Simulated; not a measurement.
# HfB2 (P6/mmm): energy less the reference against volume, fitted and tested on a withheld row

System: HfB2 (P6/mmm), 2 B and 1 Hf in the cell. From the study “Phonons of HfB2 (P6/mmm) against volume”.

Method: DFT PBEsol, scalar-relativistic, plane waves, PAW; PAW set soft_1. Settings shared by all rows: cutoff 420 eV, 15×15×12 k-mesh. Spin-orbit coupling is left out, which can matter for the heavy elements here. The PAW files were made for PBE; the program adapts parts of them to the functional of the run, but their partial waves stay those of PBE, an approximation that was not tested in this session. Only the zone centre was solved, so an instability at another wavevector cannot show here.

Each row is one cell with its response, relaxed at fixed volume as far as symmetry leaves anything free; energies are extrapolated to zero smearing, and E0 is that at rest; shape and atoms are relaxed in each cell where symmetry leaves them free; all runs use 15×15×12 k points and Methfessel-Paxton smearing of 0.2 eV.

The table, with one value held back:

| volume (Å³/atom) | energy less the reference (meV/atom) |
| --- | --- |
| 8.7583 | 93.95 |
| 8.9529 | 58.03 |
| 9.1475 | 31.52 |
| 9.3421 | 13.54 |
| 9.5368 | 3.28 |
| 9.6341 | 0.81 |
| 9.7314 | 0.00 |
| 9.926 | ? |
| 10.121 | 11.88 |
| 10.315 | 25.91 |

Choose a law, fit it, and give the withheld energy less the reference (volume = 9.926 Å³/atom).

**Law.** Energy against volume follows the Birch–Murnaghan form, which is a polynomial in the Eulerian strain: third order, a cubic in t = (V/9.6341)^(−2/3) − 1. In symbols, E = c0 + c1 t + c2 t² + c3 t³, with energy less the reference in meV/atom.

**Fit.** Least squares on 9 rows gives c0 = 0.80219, c1 = 241.12, c2 = 18039.4 and c3 = -1072.28.

| volume (Å³/atom) | t | computed | fit | computed − fit |
| --- | --- | --- | --- | --- |
| 8.7583 | 0.0656 | 93.95 | 93.947 | 0.003 |
| 8.9529 | 0.050102 | 58.03 | 58.031 | -0.001 |
| 9.1475 | 0.035156 | 31.52 | 31.528 | -0.008 |
| 9.3421 | 0.020731 | 13.54 | 13.544 | -0.004 |
| 9.5368 | 0.0067902 | 3.28 | 3.271 | 0.009 |
| 9.6341 | 0 | 0.81 | 0.802 | 0.008 |
| 9.7314 | -0.0066769 | 0.00 | -0.003 | 0.003 |
| 10.121 | -0.032335 | 11.88 | 11.903 | -0.023 |
| 10.315 | -0.044506 | 25.91 | 25.898 | 0.012 |

The slope vanishes at t = -0.006679, so the minimum lies at V = 9.6341 × (1 + t)^(−3/2) = 9.731 Å³/atom. There B = V d²E/dV² = (4/9)(1 + t)² (d²E/dt²) / V = 261 GPa.

**Prediction.** At volume = 9.926 Å³/atom, t = -0.019702, so the law predicts 3.062 meV/atom. The computed value is 3.07 meV/atom, 0.008 above the prediction. The row lies between fitted rows, so this is an interpolation. The miss is smaller than the rms residual of the fit, 0.010.

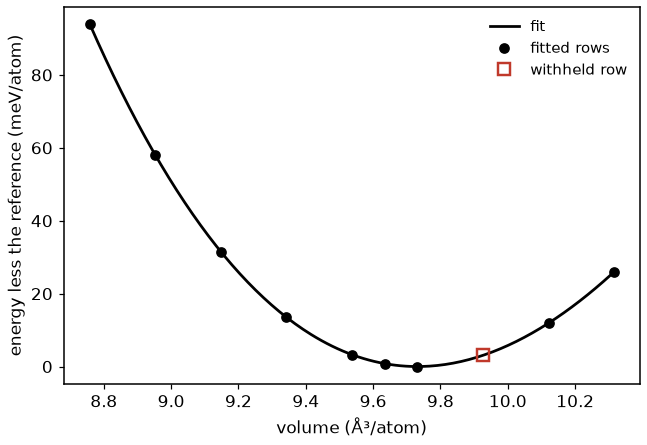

The rows, the fitted law and the withheld row.

Wall times in the study that this comes from, which may hold more runs than are used here (PBEsol, HfB2, 3 atoms, k-mesh 15×15×12, cutoff 420 eV), all on 4 threads of Arm Neoverse V1, shared host:

| run | runs | wall time |
| --- | --- | --- |
| cell relaxation | 11 | 6.7 to 9.9 s each |
| DFPT phonons | 10 | 32 to 33 s each |

[Hosts, paths, dates, database ids (printed as entryN), source tags and the programs' standing remarks are cut or masked in the printed files.]
